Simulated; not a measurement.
# NH2O (doublet): the correlation ladder at distance N1–O2 = 2.903 Å, cc-pVDZ

Aim: climb from Hartree-Fock through coupled cluster and multireference methods for NH2O (doublet) at one geometry and basis, and see what each rung misses.

Program: an electronic-structure code, Gaussian basis. Level of theory: cc-pVDZ, core rule «outside noble gas», up to 2 orbitals frozen. These are calculated values, not measurements.

Plan: UHF; CCSD(T) on ROHF; CCSD(T) on UHF; BCCD(T) on ROHF; CISD; CCSDT(Q) on UHF; CASSCF and MRCISD+Q, 3 electrons in 3 orbitals; CASSCF and NEVPT2, 3 electrons in 3 orbitals; CASSCF and MRCISD+Q, 13 electrons in 10 orbitals; CASSCF and NEVPT2, 13 electrons in 10 orbitals.

32 further runs of the same task are left out: 3 for a known fault of the program, 1 for a mislabelled method, 22 that didn't finish, 6 set aside as unsound or not needed.

## Step 1: What is computed

The geometry derives from a PBE0/def2-TZVP stationary point (not a proven minimum). One bond is set to the value named and the two fragments are kept rigid.

4 atoms, charge 0, spin multiplicity 2.

Atoms are counted from 1 here; the program's logs count them from 0.

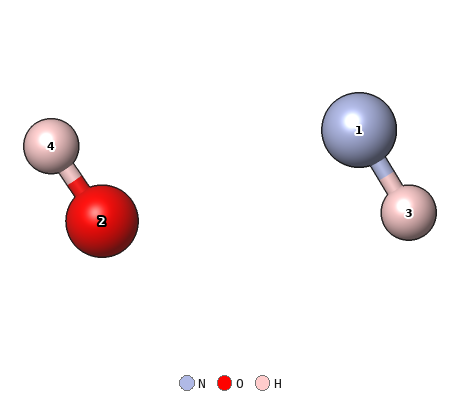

The structure; nitrogen light blue, oxygen red, hydrogen pink; atoms are numbered from 1 in the order of the file.

In the tables R marks a restricted open-shell determinant and U an unrestricted one; 'pair' is the active space of 3 electrons in 3 orbitals; 'valence' is the active space of 13 electrons in 10 orbitals; energies count from the table's Hartree-Fock row.

## Step 2: UHF

in.yaml

```yaml
crystal:
  periodic: [false, false, false]
  atoms:
    - {symbol: N, position_ang: [0.000000, -0.374856, 1.496843]}
    - {symbol: O, position_ang: [0.000000, 0.326234, -1.320227]}
    - {symbol: H, position_ang: [0.000000, 0.553379, 1.933831]}
    - {symbol: H, position_ang: [0.000000, -0.522664, -1.778062]}
basis:
  gaussian: {orbitals: cc-pVDZ}
magnetization: {spin_polarized: true, initial_magnetization: 1}
hamiltonian: {xc: hf}
output: {orbitals: {seedname: orbitals}}
```

The run is started by

```sh
dft run in.yaml --threads 1 --pin off --events-out ev --progress --plain --max-ram 2393MiB
```

The log of the run:

```text
Functional definition: HF
  name "HF"
  cite "Fock, Z. Phys. 61, 126 (1930) doi:10.1007/BF01340294"
  parent pbe
  exchange = exact_x
  correlation = 0
356 factors; integrals over basis functions are off by at most 1.4e-3 eV
mean field evaluation 1: about -3533.1141 eV, gradient 3.7e1 eV
mean field evaluation 2: about -3533.1354 eV, gradient 3.7e1 eV
mean field evaluation 4: about -3537.9961 eV, gradient 1.8e1 eV
mean field evaluation 8: about -3541.1607 eV, gradient 7.4e0 eV
mean field evaluation 16: about -3541.2271 eV, gradient 6.9e-2 eV
mean field evaluation 32: about -3541.2276 eV, gradient 1.7e-4 eV
mean field evaluation 64: about -3545.5647 eV, gradient 1.5e1 eV
mean field evaluation 96: about -3547.2853 eV, gradient 6.3e-1 eV
mean field evaluation 128: about -3547.1534 eV, gradient 8.1e0 eV
mean field evaluation 160: about -3547.2894 eV, gradient 1.0e-1 eV
mean field evaluation 192: about -3541.9902 eV, gradient 1.9e0 eV
mean field evaluation 224: about -3539.7494 eV, gradient 4.5e0 eV
mean field evaluation 256: about -3541.2266 eV, gradient 1.1e-1 eV
mean field evaluation 288: about -3541.5053 eV, gradient 1.8e1 eV
mean field -3547.34731071 eV, -130.3626091903 hartree, gradient 3.8e-6 eV, S^2 1.761629; 7 other end points of the search recorded, 0 dependent functions left out
reference -3547.34731071 eV, -130.3626091903 hartree; 9, 8 occupied and 29, 30 virtual orbitals, 356 factors
Total energy: -3547.34731071 eV, -130.3626091903 hartree
```

Wall time 0.63 s (1 thread of Intel Xeon 6975P-C, shared host).

From the report: ⟨S²⟩ of the determinant 1.762 (pure doublet: 0.75). The determinant is far from a pure spin state, so its energy mixes those of several spin states (harmless only where they are near-degenerate, as at dissociation).

## Step 3: CCSD(T) on ROHF

Changes to in.yaml since step 2:

```diff
@@ -9,4 +9,3 @@
   gaussian: {orbitals: cc-pVDZ}
-magnetization: {spin_polarized: true, initial_magnetization: 1}
-hamiltonian: {xc: hf}
-output: {orbitals: {seedname: orbitals}}
+magnetization: {spin_polarized: false, initial_magnetization: 1}
+correlation: {method: ccsd_t, electrons: outside_noble_gas}
```

Same command.

The log of the run, cut to the lines that bear on the results:

```text
Functional definition: HF
  name "HF"
  cite "Fock, Z. Phys. 61, 126 (1930) doi:10.1007/BF01340294"
  parent pbe
[...]
356 factors; integrals over basis functions are off by at most 1.4e-3 eV
[...]
mean field -3544.35493912 eV, -130.2526415625 hartree, gradient 1.3e-6 eV, S^2 0.750000; 20 other end points of the search recorded, 0 dependent functions left out
[...]
determinant -3544.35493912 eV, -130.2526415625 hartree, with singles and doubles -3552.95130107 eV, -130.5685520373 hartree
determinant -3544.29996037 eV, -130.2506211307 hartree, with singles and doubles -3552.90752176 eV, -130.5669431776 hartree
determinant -3544.24278232 eV, -130.2485198761 hartree, with singles and doubles -3552.86361145 eV, -130.5653295033 hartree
determinant -3544.10396322 eV, -130.2434183685 hartree, with singles and doubles -3552.73531184 eV, -130.5606145795 hartree
[...]
determinant -3540.20851698 eV, -130.1002633594 hartree, with singles and doubles -3553.92286570 eV, -130.6042563791 hartree
determinant -3540.20851698 eV, -130.1002633594 hartree, with singles and doubles -3555.09099427 eV, -130.6471843122 hartree
unrestricted determinant -3547.34731071 eV, -130.3626091903 hartree, S^2 1.7616
2 core orbitals not correlated: weight in the atoms' cores, before any rotation towards them, 1.000 or more for the frozen orbitals, at most 0.000 for the correlated occupied ones
reference -3541.12189867 eV, -130.1338295176 hartree; 7, 6 occupied and 29, 30 virtual orbitals, 356 factors
second order -11.78927965 eV of doubles, -0.08867907 eV of singles
cycle   1  -13.96061697 eV  change    9.8e-7 eV  update   1.8e-6
cycle   2  -13.96061706 eV  change   -9.2e-8 eV  update   9.6e-7
perturbative correction -0.12677628 eV, -0.0046589425 hartree
WARN: the results are in doubt because among natural orbitals the method converges to other amplitudes
Total energy: -3555.20929202 eV, -130.6515316743 hartree
In doubt: among natural orbitals the method converges to other amplitudes
```

It took 7.5 s on 1 thread of Intel Xeon 6975P-C, shared host.

From the report: correlation -14.0874 eV; T1 0.252; largest double amplitude 0.05. Mind the lines of doubt at the end of the log.

## Step 4: CCSD(T) on UHF

Changes to in.yaml since step 3:

```diff
@@ -9,3 +9,3 @@
   gaussian: {orbitals: cc-pVDZ}
-magnetization: {spin_polarized: false, initial_magnetization: 1}
+magnetization: {spin_polarized: true, initial_magnetization: 1}
 correlation: {method: ccsd_t, electrons: outside_noble_gas}
```

The command is unchanged.

The log of the run, cut to the lines that bear on the results:

```text
Functional definition: HF
  name "HF"
  cite "Fock, Z. Phys. 61, 126 (1930) doi:10.1007/BF01340294"
  parent pbe
[...]
356 factors; integrals over basis functions are off by at most 1.4e-3 eV
[...]
mean field -3547.34731071 eV, -130.3626091903 hartree, gradient 3.8e-6 eV, S^2 1.761629; 22 other end points of the search recorded, 0 dependent functions left out
determinant -3547.34731071 eV, -130.3626091903 hartree, with singles and doubles -3555.16539887 eV, -130.6499186309 hartree
determinant -3547.28971311 eV, -130.3604925174 hartree, with singles and doubles -3555.10445202 eV, -130.6476788752 hartree
determinant -3546.45319207 eV, -130.3297509361 hartree, with singles and doubles -3554.54022013 eV, -130.6269437359 hartree
determinant -3546.40764365 eV, -130.3280770628 hartree, with singles and doubles -3554.50418707 eV, -130.6256195453 hartree
[...]
determinant -3544.20814820 eV, -130.2472470959 hartree, with singles and doubles -3552.73686844 eV, -130.5606717835 hartree
determinant -3547.34731071 eV, -130.3626091903 hartree, with singles and doubles -3555.16613694 eV, -130.6499457542 hartree
determinant -3547.28971311 eV, -130.3604925174 hartree, with singles and doubles -3555.10494165 eV, -130.6476968691 hartree
determinant -3541.22764848 eV, -130.1377157512 hartree, with singles and doubles -3553.08518605 eV, -130.5734722196 hartree
2 core orbitals not correlated: weight in the atoms' cores, before any rotation towards them, 1.000 or more for the frozen orbitals, at most 0.000 for the correlated occupied ones
reference -3547.34731071 eV, -130.3626091903 hartree; 7, 6 occupied and 29, 30 virtual orbitals, 356 factors
second order -6.88906705 eV of doubles, -0.00000000 eV of singles
cycle   1  -7.81882936 eV  change   -3.1e-6 eV  update   4.2e-6
perturbative correction -0.09059100 eV, -0.0033291577 hartree
Total energy: -3555.25673106 eV, -130.6532750270 hartree
```

It took 5.5 s on 1 thread of Intel Xeon 6975P-C, shared host.

From the report: ⟨S²⟩ of the determinant 1.762 (pure doublet: 0.75); correlation -7.9094 eV; T1 0.008; largest double amplitude 0.05. The determinant is far from a pure spin state, so its energy mixes those of several spin states (harmless only where they are near-degenerate, as at dissociation).

## Step 5: BCCD(T) on ROHF

Changes to in.yaml since step 4:

```diff
@@ -9,3 +9,3 @@
   gaussian: {orbitals: cc-pVDZ}
-magnetization: {spin_polarized: true, initial_magnetization: 1}
-correlation: {method: ccsd_t, electrons: outside_noble_gas}
+magnetization: {spin_polarized: false, initial_magnetization: 1}
+correlation: {method: bccd_t, electrons: outside_noble_gas}
```

Same command.

The log of the run, cut to the lines that bear on the results:

```text
Functional definition: HF
  name "HF"
  cite "Fock, Z. Phys. 61, 126 (1930) doi:10.1007/BF01340294"
  parent pbe
[...]
356 factors; integrals over basis functions are off by at most 1.4e-3 eV
[...]
mean field -3544.35493912 eV, -130.2526415625 hartree, gradient 1.3e-6 eV, S^2 0.750000; 20 other end points of the search recorded, 0 dependent functions left out
[...]
determinant -3544.35493912 eV, -130.2526415625 hartree, with singles and doubles -3552.95130107 eV, -130.5685520373 hartree
determinant -3544.29996037 eV, -130.2506211307 hartree, with singles and doubles -3552.90752176 eV, -130.5669431776 hartree
determinant -3544.24278232 eV, -130.2485198761 hartree, with singles and doubles -3552.86361145 eV, -130.5653295033 hartree
determinant -3544.10396322 eV, -130.2434183685 hartree, with singles and doubles -3552.73531184 eV, -130.5606145795 hartree
[...]
determinant -3540.20851698 eV, -130.1002633594 hartree, with singles and doubles -3553.92286570 eV, -130.6042563791 hartree
determinant -3540.20851698 eV, -130.1002633594 hartree, with singles and doubles -3555.09099427 eV, -130.6471843122 hartree
unrestricted determinant -3547.34731071 eV, -130.3626091903 hartree, S^2 1.7616
2 core orbitals not correlated: weight in the atoms' cores, before any rotation towards them, 1.000 or more for the frozen orbitals, at most 0.000 for the correlated occupied ones
reference -3541.12189867 eV, -130.1338295176 hartree; 7, 6 occupied and 29, 30 virtual orbitals, 356 factors
second order -11.78927965 eV of doubles, -0.08867907 eV of singles
cycle   1  -14.61454109 eV  change   -6.5e-1 eV  update   1.0e-1
[...]
cycle  23  -14.03793005 eV  change    7.8e-6 eV  update   1.9e-6
perturbative correction -0.09432754 eV, -0.0034664730 hartree
WARN: these amplitudes may be one of several solutions (largest doubles amplitude 0.05, level shift 11.64 eV)
Total energy: -3555.25415626 eV, -130.6531804047 hartree
```

Wall time 8 s (1 thread of Intel Xeon 6975P-C, shared host).

From the report: correlation -14.1323 eV; largest double amplitude 0.05. The report flags that the cluster equations may have other roots.

## Step 6: CISD

Changes to in.yaml since step 5:

```diff
@@ -10,2 +10,2 @@
 magnetization: {spin_polarized: false, initial_magnetization: 1}
-correlation: {method: bccd_t, electrons: outside_noble_gas}
+correlation: {active_space: {ras: {orbitals: [6, 1, 29], electrons: 13, max_holes: 2, max_particles: 2}, fixed_orbitals: true}}
```

Same command.

The log of the run, cut to the lines that bear on the results:

```text
Functional definition: HF
  name "HF"
  cite "Fock, Z. Phys. 61, 126 (1930) doi:10.1007/BF01340294"
  parent pbe
[...]
356 factors; integrals over basis functions are off by at most 1.4e-3 eV
[...]
mean field -3544.35493912 eV, -130.2526415625 hartree, gradient 1.3e-6 eV, S^2 0.750000; 20 other end points of the search recorded, 0 dependent functions left out
reference -3544.35493912 eV, -130.2526415625 hartree; 9, 8 occupied and 29, 30 virtual orbitals, 356 factors
state -3552.29005781 eV, -130.5442517957 hartree
Total energy: -3552.29005781 eV, -130.5442517957 hartree
```

It took 3 s on 1 thread of Intel Xeon 6975P-C, shared host.

From the report: 41,743 determinants.

(Part 1 of 2 ends here.)
